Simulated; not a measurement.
## Na2WO4 (Fd-3m): H_O, q = −1

Wanted: the geometry of H_O at charge −1 in Na2WO4 (Fd-3m), and the states that it brings. We take a cell of 56 host atoms with 1 O taken out and 1 H put in.

Main program and level: unnamed code; plane-wave PAW DFT, PBEsol; relaxation and single points of a defect supercell at fixed charge in a uniform background.

**1. The starting structure**

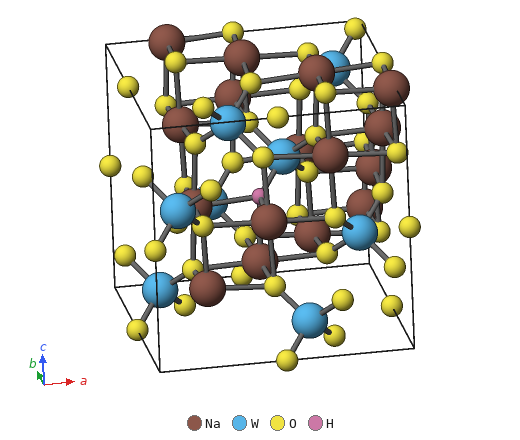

Start, viewed slightly off an axis; sodium brown, tungsten blue, oxygen yellow, hydrogen pink. Bonds to atoms that aren't drawn are left out. Some periodic images of atoms are drawn too.

The cell holds 56 atoms: 16 Na, 8 W, 31 O and 1 H. Its edges and angles: a = 9.109 Å, b = 9.109 Å, c = 9.109 Å, α = 90.0°, β = 90.0°, γ = 90.0°. It derives from Na2WO4 (space group Fd-3m). Nearest the centre at fractional (0.387, 0.387, 0.387): H53 at 0.00 Å, W24 at 1.79 Å, Na9 at 2.39 Å, Na1 at 2.39 Å, Na5 at 2.39 Å, O42 at 2.92 Å, O47 at 2.92 Å, O52 at 2.92 Å. The cell carries charge −1.

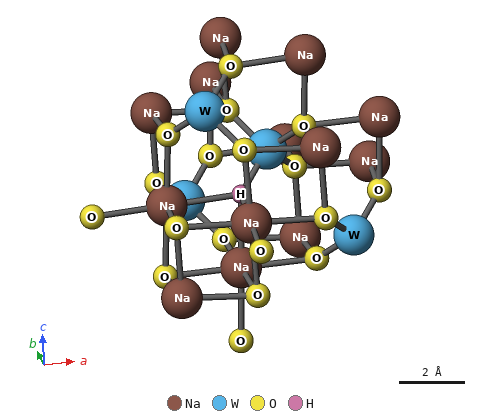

The atoms within 5 Å of the centre.

The host's dielectric constants go in as inputs: 2.87 for the electrons alone, 6.09 with the ions, from a response run on this crystal (DFPT, PBEsol) at that run's own cell.

The cell's shortest repeat is 9.1 Å.

**2. Geometry, PBEsol**

Random displacements of about 0.05 Å break the site symmetry at the start, so that the relaxation can reach a distorted minimum if there is one. Forces are taken at one point at (¼, ¼, ¼). The cell holds 1 electron more than the neutral one, with a uniform background that keeps it neutral on the whole.

Input file qm1.relax/input.yaml:

```yaml
crystal:
  lattice:
    - [9.1091061, 0.0, 0.0]
    - [0.0, 9.1091061, 0.0]
    - [0.0, 0.0, 9.1091061]
  atoms:
    - { symbol: Na, position: [0.125, 0.375, 0.375] }
    - { symbol: Na, position: [0.125, 0.875, 0.875] }
    - { symbol: Na, position: [0.625, 0.375, 0.875] }
    - { symbol: Na, position: [0.625, 0.875, 0.375] }
    - { symbol: Na, position: [0.375, 0.125, 0.375] }
    - { symbol: Na, position: [0.375, 0.625, 0.875] }
    - { symbol: Na, position: [0.875, 0.125, 0.875] }
    - { symbol: Na, position: [0.875, 0.625, 0.375] }
    - { symbol: Na, position: [0.375, 0.375, 0.125] }
    - { symbol: Na, position: [0.375, 0.875, 0.625] }
    - { symbol: Na, position: [0.875, 0.375, 0.625] }
    - { symbol: Na, position: [0.875, 0.875, 0.125] }
    - { symbol: Na, position: [0.125, 0.125, 0.125] }
    - { symbol: Na, position: [0.125, 0.625, 0.625] }
    - { symbol: Na, position: [0.625, 0.125, 0.625] }
    - { symbol: Na, position: [0.625, 0.625, 0.125] }
    - { symbol: W, position: [0.25, 0.25, 0.75] }
    - { symbol: W, position: [0.25, 0.75, 0.25] }
    - { symbol: W, position: [0.75, 0.25, 0.25] }
    - { symbol: W, position: [0.75, 0.75, 0.75] }
    - { symbol: W, position: [0.0, 0.0, 0.5] }
    - { symbol: W, position: [0.0, 0.5, 0.0] }
    - { symbol: W, position: [0.5, 0.0, 0.0] }
    - { symbol: W, position: [0.5, 0.5, 0.5] }
    - { symbol: O, position: [0.36328797, 0.13671203, 0.63671203] }
    - { symbol: O, position: [0.36328797, 0.63671203, 0.13671203] }
    - { symbol: O, position: [0.86328797, 0.13671203, 0.13671203] }
    - { symbol: O, position: [0.86328797, 0.63671203, 0.63671203] }
    - { symbol: O, position: [0.13671203, 0.36328797, 0.63671203] }
    - { symbol: O, position: [0.13671203, 0.86328797, 0.13671203] }
    - { symbol: O, position: [0.63671203, 0.36328797, 0.13671203] }
    - { symbol: O, position: [0.63671203, 0.86328797, 0.63671203] }
    - { symbol: O, position: [0.13671203, 0.13671203, 0.86328797] }
    - { symbol: O, position: [0.13671203, 0.63671203, 0.36328797] }
    - { symbol: O, position: [0.63671203, 0.13671203, 0.36328797] }
    - { symbol: O, position: [0.63671203, 0.63671203, 0.86328797] }
    - { symbol: O, position: [0.36328797, 0.36328797, 0.86328797] }
    - { symbol: O, position: [0.36328797, 0.86328797, 0.36328797] }
    - { symbol: O, position: [0.86328797, 0.36328797, 0.36328797] }
    - { symbol: O, position: [0.86328797, 0.86328797, 0.86328797] }
    - { symbol: O, position: [0.38671203, 0.11328797, 0.11328797] }
    - { symbol: O, position: [0.38671203, 0.61328797, 0.61328797] }
    - { symbol: O, position: [0.88671203, 0.11328797, 0.61328797] }
    - { symbol: O, position: [0.88671203, 0.61328797, 0.11328797] }
    - { symbol: O, position: [0.11328797, 0.38671203, 0.11328797] }
    - { symbol: O, position: [0.11328797, 0.88671203, 0.61328797] }
    - { symbol: O, position: [0.61328797, 0.38671203, 0.61328797] }
    - { symbol: O, position: [0.61328797, 0.88671203, 0.11328797] }
    - { symbol: O, position: [0.11328797, 0.11328797, 0.38671203] }
    - { symbol: O, position: [0.11328797, 0.61328797, 0.88671203] }
    - { symbol: O, position: [0.61328797, 0.11328797, 0.88671203] }
    - { symbol: O, position: [0.61328797, 0.61328797, 0.38671203] }
    - { symbol: H, position: [0.38671203, 0.38671203, 0.38671203] }
    - { symbol: O, position: [0.38671203, 0.88671203, 0.88671203] }
    - { symbol: O, position: [0.88671203, 0.38671203, 0.88671203] }
    - { symbol: O, position: [0.88671203, 0.88671203, 0.38671203] }
  host:
    repeats: [1, 1, 1]
    atoms:
      - { symbol: Na, position: [0.125, 0.375, 0.375] }
      - { symbol: Na, position: [0.125, 0.875, 0.875] }
      # ... 54 more atoms of the perfect host
total_charge: -1
basis:
  ecutwfc: 420
  xc_grid: 2
hamiltonian:
  xc: pbesol
kpoints:
  mp_grid: { grid: [1, 1, 1], shift: [0.25, 0.25, 0.25] }
scf:
  occupations: { method: fixed }
  max_iter: 60
output:
  forces: true
  charged_corrections:
    epsilon: 2.87
    static_epsilon: 6.09
    defect_position: [0.386712, 0.386712, 0.386712]
relax:
  f_tol: 0.02
  max_steps: 80
  random_displacement: { amplitude: 0.05, seed: 7064 }
checkpoint:
  write: "../qm1.relax.run"
  compress: false
  write_wavefunctions: true
  write_every: 100000
```

Command:

```bash
$ dft run input.yaml --threads 4 --pin off --max-ram 7536MiB --backend cpu --events-out ev --progress --plain --runs-dir out
```

Numbers of over 12 decimals in the logs are rounded to 6 here.

The program printed:

```text
[... repeated set-up lines and file paths are left out, and long positions are rounded to six places ...]
Engine: dft, aarch64-unknown-linux-gnu
Pseudopotentials: kind: paw
Pseudopotential: Na, paw, valence charge 9, recommended cutoff 420 eV (normal), Na.paw
Pseudopotential: W, paw, valence charge 14, recommended cutoff 420 eV (normal), W.paw
Pseudopotential: O, paw, valence charge 6, recommended cutoff 420 eV (normal), O.paw
Pseudopotential: H, paw, valence charge 1, recommended cutoff 420 eV (normal), H.paw
Functional definition: PBEsol
  exchange = pbesol_x
  correlation = pbesol_c
Crystal: 56 atoms, lattice volume = 755.835 Å³
Basis set: ecut = 420 eV, 14771 PW (Γ), exchange–correlation on 128×128×128 points (8 copies of the dense FFT grid, shifted against one another)
Bands: 278, of which v1, the nominal top of the filled ones, is band 222 counted from 1 (221 counted from 0)
Symmetry: 1 space group operations
k-points: 1
Non-local potential: Na, projectors of the file, l = 0: 3, l = 1: 2, l = 2: 1
Non-local potential: W, projectors of the file, l = 0: 3, l = 1: 2, l = 2: 2, l = 3: 1
Non-local potential: O, projectors of the file, l = 0: 2, l = 1: 2, l = 2: 1
Non-local potential: H, projectors of the file, l = 0: 2, l = 1: 1
PAW form: soft (Blöchl's): semilocal exchange-correlation on the pseudo side does not see the compensation charge
PAW frozen core: Na, regenerated for the run's functional, and the local potential with it (the file was generated under x = pbe(κ = 0.804, μ = 0.219515), c = pbe(β = 0.066725))
PAW frozen core: W, regenerated for the run's functional, and the local potential with it (the file was generated under x = pbe(κ = 0.804, μ = 0.219515), c = pbe(β = 0.066725))
PAW frozen core: O, regenerated for the run's functional, and the local potential with it (the file was generated under x = pbe(κ = 0.804, μ = 0.219515), c = pbe(β = 0.066725))
PAW one-centre angular grid: Na, 110 points (default); XC on 64 Gauss nodes
PAW one-centre angular grid: W, 590 points (default); XC on 64 Gauss nodes
PAW one-centre angular grid: O, 110 points (default); XC on 64 Gauss nodes
PAW one-centre angular grid: H, 110 points (default); XC on 64 Gauss nodes
Initial density: superposition of atomic densities (neutral atoms scaled as one to the charged cell's electrons: chi_scale 0, normalization atom), corrected by the library's trained network
Initial wavefunctions: pseudopotential atomic-orbital guess
Functional: x = pbesol(κ = 0.804, μ = 0.123457), c = pbesol(β = 0.046)
SCF iter   1: F=—  HF=-123096.218398 eV  |F-HF|=—  |Δ(HF+E_count)|=         —  Δρ=2.72e-2  dr2=9.40e0  ethr=1.77e-3  ⟨swp⟩=5.0  Hψ=802  notcnv=0  defer=53
preconditioner: auto → Resta (q_TF=auto, 2.497 Å⁻¹)  ε∞=3.4  [insulator: Δε(μ)=0.083 eV  Ē_g=16.195 eV  n_scr=202 (ndim 8)  ℏωp=25.2 eV  f_vac=0.048  ε∞_Penn≈3.4]
SCF iter   2: F=—  HF=-123094.791338 eV  |F-HF|=—  |Δ(HF+E_count)|=    1.43e0  Δρ=2.71e-2  dr2=1.35e1  ethr=1.77e-3  ⟨swp⟩=3.0  Hψ=488  notcnv=0  defer=52
SCF iter   3: F=—  HF=-123094.883289 eV  |F-HF|=—  |Δ(HF+E_count)|=   9.20e-2  Δρ=1.98e-2  dr2=4.61e0  ethr=1.77e-3  ⟨swp⟩=2.0  Hψ=299  notcnv=0  defer=54
SCF iter   4: F=—  HF=-123094.524605 eV  |F-HF|=—  |Δ(HF+E_count)|=   3.59e-1  Δρ=1.39e-2  dr2=2.58e0  ethr=1.04e-3  ⟨swp⟩=2.0  Hψ=298  notcnv=0  defer=52
SCF iter   5: F=—  HF=-123094.356338 eV  |F-HF|=—  |Δ(HF+E_count)|=   1.68e-1  Δρ=1.41e-2  dr2=1.74e0  ethr=5.82e-4  ⟨swp⟩=3.0  Hψ=234  notcnv=0  defer=53
SCF iter   6: F=—  HF=-123094.268168 eV  |F-HF|=—  |Δ(HF+E_count)|=   8.82e-2  Δρ=1.11e-2  dr2=1.97e0  ethr=3.93e-4  ⟨swp⟩=2.0  Hψ=310  notcnv=0  defer=46
SCF iter   7: F=—  HF=-123094.296571 eV  |F-HF|=—  |Δ(HF+E_count)|=   2.84e-2  Δρ=1.23e-2  dr2=1.99e0  ethr=3.93e-4  ⟨swp⟩=3.0  Hψ=289  notcnv=0  defer=53
SCF iter   8: F=—  HF=-123094.397573 eV  |F-HF|=—  |Δ(HF+E_count)|=   1.01e-1  Δρ=1.58e-2  dr2=2.45e0  ethr=3.93e-4  ⟨swp⟩=2.0  Hψ=298  notcnv=0  defer=54
SCF iter   9: F=—  HF=-123094.258107 eV  |F-HF|=—  |Δ(HF+E_count)|=   1.39e-1  Δρ=1.16e-2  dr2=1.30e0  ethr=3.93e-4  ⟨swp⟩=3.0  Hψ=234  notcnv=0  defer=51
SCF iter  10: F=—  HF=-123094.197884 eV  |F-HF|=—  |Δ(HF+E_count)|=   6.02e-2  Δρ=9.50e-3  dr2=8.07e-1  ethr=2.92e-4  ⟨swp⟩=2.0  Hψ=297  notcnv=0  defer=53
SCF iter  11: F=—  HF=-123094.156074 eV  |F-HF|=—  |Δ(HF+E_count)|=   4.18e-2  Δρ=6.53e-3  dr2=2.36e-1  ethr=1.82e-4  ⟨swp⟩=2.0  Hψ=238  notcnv=0  defer=45
SCF iter  12: F=—  HF=-123094.156688 eV  |F-HF|=—  |Δ(HF+E_count)|=   6.14e-4  Δρ=5.57e-3  dr2=3.36e-1  ethr=5.31e-5  ⟨swp⟩=2.0  Hψ=239  notcnv=0  defer=53
SCF iter  13: F=—  HF=-123094.154933 eV  |F-HF|=—  |Δ(HF+E_count)|=   1.76e-3  Δρ=5.79e-3  dr2=2.44e-1  ethr=5.31e-5  ⟨swp⟩=2.0  Hψ=237  notcnv=0  defer=44
SCF iter  14: F=—  HF=-123094.150191 eV  |F-HF|=—  |Δ(HF+E_count)|=   4.74e-3  Δρ=2.00e-3  dr2=4.01e-2  ethr=5.31e-5  ⟨swp⟩=1.0  Hψ=235  notcnv=0  defer=43
SCF iter  15: F=—  HF=-123094.149588 eV  |F-HF|=—  |Δ(HF+E_count)|=   6.04e-4  Δρ=3.22e-3  dr2=6.14e-2  ethr=9.03e-6  ⟨swp⟩=1.0  Hψ=235  notcnv=0  defer=44
SCF iter  16: F=—  HF=-123094.149032 eV  |F-HF|=—  |Δ(HF+E_count)|=   5.56e-4  Δρ=1.73e-3  dr2=2.29e-2  ethr=9.03e-6  ⟨swp⟩=1.0  Hψ=235  notcnv=0  defer=43
SCF iter  17: F=—  HF=-123094.149134 eV  |F-HF|=—  |Δ(HF+E_count)|=   1.02e-4  Δρ=2.65e-3  dr2=4.40e-2  ethr=5.16e-6  ⟨swp⟩=1.0  Hψ=235  notcnv=0  defer=43
SCF iter  18: F=—  HF=-123094.148747 eV  |F-HF|=—  |Δ(HF+E_count)|=   3.87e-4  Δρ=1.20e-3  dr2=9.11e-3  ethr=5.16e-6  ⟨swp⟩=1.0  Hψ=235  notcnv=0  defer=43
SCF iter  19: F=—  HF=-123094.156243 eV  |F-HF|=—  |Δ(HF+E_count)|=   7.50e-3  Δρ=2.61e-3  dr2=4.44e-2  ethr=2.05e-6  ⟨swp⟩=1.0  Hψ=296  notcnv=0  defer=43
SCF iter  20: F=—  HF=-123094.156091 eV  |F-HF|=—  |Δ(HF+E_count)|=   1.53e-4  Δρ=6.17e-4  dr2=2.55e-3  ethr=2.05e-6  ⟨swp⟩=1.0  Hψ=236  notcnv=0  defer=43
SCF iter  21: F=—  HF=-123094.156080 eV  |F-HF|=—  |Δ(HF+E_count)|=   1.03e-5  Δρ=1.23e-3  dr2=9.98e-3  ethr=5.75e-7  ⟨swp⟩=1.0  Hψ=236  notcnv=0  defer=43  recentre
SCF iter  22: F=—  HF=-123094.156089 eV  |F-HF|=—  |Δ(HF+E_count)|=   9.11e-6  Δρ=9.76e-4  dr2=5.86e-3  ethr=5.75e-7  ⟨swp⟩=1.0  Hψ=236  notcnv=0  defer=43
SCF iter  23: F=—  HF=-123094.156086 eV  |F-HF|=—  |Δ(HF+E_count)|=   3.05e-6  Δρ=8.78e-4  dr2=4.96e-3  ethr=5.75e-7  ⟨swp⟩=1.0  Hψ=236  notcnv=0  defer=43
SCF iter  24: F=—  HF=-123094.156364 eV  |F-HF|=—  |Δ(HF+E_count)|=   2.78e-4  Δρ=7.36e-3  dr2=3.35e-1  ethr=5.75e-7  ⟨swp⟩=2.0  Hψ=237  notcnv=0  defer=43  recentre
SCF iter  25: F=—  HF=-123094.156063 eV  |F-HF|=—  |Δ(HF+E_count)|=   3.01e-4  Δρ=2.83e-4  dr2=5.71e-4  ethr=5.75e-7  ⟨swp⟩=1.0  Hψ=236  notcnv=0  defer=43
[...]
relax step   4: F+E_penalty+E_count = -123096.00619109 eV  Δ(F+E_penalty+E_count) = -2.392e-1 eV  max|allowed force component| = 6.309e-1 eV/Å  Δτ_max = 0.1954 Å  (6 SCF iters, dr2 threshold 1.00e-4 eV, accepted)
relax step   5: F+E_penalty+E_count = -123096.15603839 eV  Δ(F+E_penalty+E_count) = -1.498e-1 eV  max|allowed force component| = 5.069e-1 eV/Å  Δτ_max = 0.1977 Å  (6 SCF iters, dr2 threshold 5.60e-5 eV, accepted)
relax step   6: F+E_penalty+E_count = -123096.27809839 eV  Δ(F+E_penalty+E_count) = -1.221e-1 eV  max|allowed force component| = 9.898e-1 eV/Å  Δτ_max = 0.1958 Å  (7 SCF iters, dr2 threshold 3.61e-5 eV, accepted)
relax step   7: F+E_penalty+E_count = -123096.41100312 eV  Δ(F+E_penalty+E_count) = -1.329e-1 eV  max|allowed force component| = 9.224e-1 eV/Å  Δτ_max = 0.1952 Å  (6 SCF iters, dr2 threshold 1.00e-4 eV, accepted)
relax step   8: F+E_penalty+E_count = -123096.55775133 eV  Δ(F+E_penalty+E_count) = -1.467e-1 eV  max|allowed force component| = 3.724e-1 eV/Å  Δτ_max = 0.1967 Å  (7 SCF iters, dr2 threshold 1.00e-4 eV, accepted)
relax step   9: F+E_penalty+E_count = -123096.68499335 eV  Δ(F+E_penalty+E_count) = -1.272e-1 eV  max|allowed force component| = 5.474e-1 eV/Å  Δτ_max = 0.1962 Å  (7 SCF iters, dr2 threshold 2.26e-5 eV, accepted)
relax step  10: F+E_penalty+E_count = -123096.79135798 eV  Δ(F+E_penalty+E_count) = -1.064e-1 eV  max|allowed force component| = 6.528e-1 eV/Å  Δτ_max = 0.1952 Å  (7 SCF iters, dr2 threshold 4.88e-5 eV, accepted)
relax step  11: F+E_penalty+E_count = -123096.81911384 eV  Δ(F+E_penalty+E_count) = -2.776e-2 eV  max|allowed force component| = 2.423e-1 eV/Å  Δτ_max = 0.1843 Å  (6 SCF iters, dr2 threshold 1.00e-4 eV, accepted)
relax step  12: F+E_penalty+E_count = -123096.82562986 eV  Δ(F+E_penalty+E_count) = -6.516e-3 eV  max|allowed force component| = 1.734e-1 eV/Å  Δτ_max = 0.0552 Å  (7 SCF iters, dr2 threshold 8.08e-6 eV, accepted)
relax step  13: F+E_penalty+E_count = -123096.83019118 eV  Δ(F+E_penalty+E_count) = -4.561e-3 eV  max|allowed force component| = 7.801e-2 eV/Å  Δτ_max = 0.0352 Å  (7 SCF iters, dr2 threshold 4.14e-6 eV, accepted)
relax step  14: F+E_penalty+E_count = -123096.83162635 eV  Δ(F+E_penalty+E_count) = -1.435e-3 eV  max|allowed force component| = 2.197e-2 eV/Å  Δτ_max = 0.0184 Å  (7 SCF iters, dr2 threshold 1.23e-6 eV, accepted)
SCF iter   1: F=—  HF=-123096.828052 eV  |F-HF|=—  |Δ(HF+E_count)|=         —  Δρ=4.38e-4  dr2=9.82e-4  ethr=2.68e-6  ⟨swp⟩=5.0  Hψ=501  notcnv=0  defer=54
SCF iter   2: F=—  HF=-123096.827798 eV  |F-HF|=—  |Δ(HF+E_count)|=   2.53e-4  Δρ=2.36e-4  dr2=2.67e-4  ethr=2.21e-7  ⟨swp⟩=2.0  Hψ=468  notcnv=0  defer=41
SCF iter   3: F=—  HF=-123096.827710 eV  |F-HF|=—  |Δ(HF+E_count)|=   8.80e-5  Δρ=1.27e-4  dr2=1.37e-4  ethr=6.02e-8  ⟨swp⟩=2.0  Hψ=415  notcnv=0  defer=39
SCF iter   4: F=—  HF=-123096.827711 eV  |F-HF|=—  |Δ(HF+E_count)|=   5.00e-7  Δρ=2.58e-5  dr2=4.82e-6  ethr=3.09e-8  ⟨swp⟩=2.0  Hψ=359  notcnv=0  defer=39
SCF iter   5: F=—  HF=-123096.831771 eV  |F-HF|=—  |Δ(HF+E_count)|=   4.06e-3  Δρ=2.14e-5  dr2=2.21e-6  ethr=1.08e-9  ⟨swp⟩=2.0  Hψ=453  notcnv=0  defer=39
SCF iter   6: F=—  HF=-123096.831773 eV  |F-HF|=—  |Δ(HF+E_count)|=   1.17e-6  Δρ=9.87e-6  dr2=5.61e-7  ethr=4.98e-10  ⟨swp⟩=2.0  Hψ=451  notcnv=0  defer=39
SCF iter   7: F=—  HF=-123096.831773 eV  |F-HF|=—  |Δ(HF+E_count)|=   5.86e-7  Δρ=8.66e-6  dr2=5.99e-7  ethr=1.26e-10  ⟨swp⟩=2.0  Hψ=365  notcnv=0  defer=39
SCF iter   8: F=-123096.831773 eV  HF=-123096.831773 eV  |F-HF|=6.69e-9  |Δ(HF+E_count)|=   1.06e-7  Δρ=1.51e-6  dr2=1.74e-8  ethr=2.25e-11  ⟨swp⟩=3.0  Hψ=937  notcnv=0
SCF 15 converged in 8 iterations: F = -123096.831773 eV  dr2 = 1.74e-8
relax step  15: F+E_penalty+E_count = -123096.83177301 eV  Δ(F+E_penalty+E_count) = -1.467e-4 eV  max|allowed force component| = 7.982e-3 eV/Å  Δτ_max = 0.0049 Å  (8 SCF iters, accepted)
NSCF: frozen V_eff on 1 k-points
the band table was solved once a step of the walk had ended and its energy, with any forces and stress, was formed, with the checks that follow a solve (1084 applications of the Hamiltonian). They found nothing against the state; [...]
SCF converged after 8 iterations
Free energy (F): -123096.831773 eV
Harris-Foulkes:  -123096.831773 eV  (|F-HF|=6.69e-9)
Internal energy: -123096.831773 eV  (E = F + TS)
E sigma→0 (E₀):  -123096.831773 eV
Fermi energy:    7.874971 eV
--- Per-component energies (eV) ---
  E_band       = -5811.645538
  E_kinetic    = 10944.571133
  E_local      = -40263.845002  (includes V_loc(G=0)·N_el)
  E_nonlocal   = 3377.313248
  E_hartree    = 14232.350555
  E_xc         = -4994.534200
  E_vxc        = -5598.826388  (∫ρ·V_xc dr)
  E_paw        = -76260.282554  (= ΣΔE_a)
  E_vpaw       = -2735.638833  (= ΣTr[D̂ρ^β])
  E_aug_tail   = 0.075105  (compensation charges beyond the density's cutoff)
  E_ewald      = -30136.223421
  E_core_change = 3.743363  (= ΣΔE_core)
  E_smearing   = -0.000000  (= −TS)
  E_closure    = 0.000000  (closes the sum)
  E_deformation_potential = -14.147509  (in the stress; not in F)
  Σ components = -123096.831773   (vs F -123096.831773, Δ=0.00e0)
--- Forces (eV/Å), atoms counted from 1 ---
  atom   1  Na     0.00281608     0.00028943     0.00040448
  atom   2  Na    -0.00105333    -0.00035460    -0.00070166
  [... 2 atoms left out ...]
  atom   5  Na    -0.00021202    -0.00177618     0.00157660
  [... 3 atoms left out ...]
  atom   9  Na     0.00069641     0.00132808    -0.00113531
  [... 14 atoms left out ...]
  atom  24  W      0.00058265     0.00203000     0.00219898
  atom  25  O     -0.00050976     0.00026309    -0.00035979
  atom  26  O     -0.00020063    -0.00054596     0.00047403
  [... 15 atoms left out ...]
  atom  42  O      0.00073840    -0.00049602    -0.00093137
  [... 4 atoms left out ...]
  atom  47  O     -0.00252639     0.00292759    -0.00081541
  [... 4 atoms left out ...]
  atom  52  O     -0.00161253     0.00117521     0.00138288
  atom  53  H      0.00146428    -0.00199993     0.00058055
  [... 3 atoms left out ...]
  max |Σ_I F_I| component: 6.54e-5 eV/Å
--- Charged-cell corrections in eV (Makov–Payne, q = -1.000 e, ε = 6.090) ---
  F (periodic)     = -123096.831773  (uncorrected; the corrections below are reported, never added to it)
  E_corr1          = +0.368242  (monopole, q²α_M/2εL)
  F Makov-Payne    = -123096.463531  (F + E_corr1; no measured alignment; for a localised charge, not one spread in a band: unchecked)
  no potential alignment in this run, which stands beside a crystal: run the host's input off dft write-host-input, and read the two finished runs by dft place-levels (neither reads a slab, a wire or a sheet, whose cell leaves a vacuum)
--- Band table (eV) ---
  k-point 0: bands = ["-68.7073", "-68.7070", "-68.6975", "-68.6912", [... 270 left out ...] "14.2657", "14.3307", "14.4606", "14.6435"]
--- Relaxed structure (15 steps of the walk, 15 accepted, 0 SCFs on fresh bases) ---
  F+E_penalty+E_count = -123096.83177301 eV   max|allowed force component| = 7.982e-3 eV/Å
  atoms:
    - { symbol: Na, position: [0.111487, 0.375476, 0.376048] }
    - { symbol: Na, position: [0.119521, 0.871955, 0.872541] }
    [... 2 atoms left out ...]
    - { symbol: Na, position: [0.375046, 0.119828, 0.376433] }
    [... 3 atoms left out ...]
    - { symbol: Na, position: [0.375019, 0.375848, 0.120359] }
    [... 14 atoms left out ...]
    - { symbol: W, position: [0.528258, 0.510469, 0.511066] }
    - { symbol: O, position: [0.356979, 0.130333, 0.635833] }
    - { symbol: O, position: [0.356994, 0.635230, 0.130907] }
    [... 15 atoms left out ...]
    - { symbol: O, position: [0.388236, 0.611296, 0.611922] }
    [... 4 atoms left out ...]
    - { symbol: O, position: [0.612584, 0.375999, 0.630371] }
    [... 4 atoms left out ...]
    - { symbol: O, position: [0.612557, 0.629831, 0.376636] }
    - { symbol: H, position: [0.574978, 0.371087, 0.371511] }
    [... 3 atoms left out ...]
```

Run time: 2.9 min. Hardware: 4 threads of Arm Neoverse V1, shared host; peak memory 1.5 GiB.

[end of part 1 of 2]

[Logs are printed without paths, hosts, clocks, repeated set-up lines and the standing remarks that a program may print on its own settings, such as how far it seeks lower states.]

[Hosts, paths, dates, database ids (printed as entryN), source tags and the programs' standing remarks are cut or masked in the printed files.]

[A defect's name tells the site on which it was built; relaxed atoms can leave that site.]

[For some hosts the program warned that the k-mesh of the response run may be too coarse for force constants and the static dielectric constant; such warnings are not shown here.]
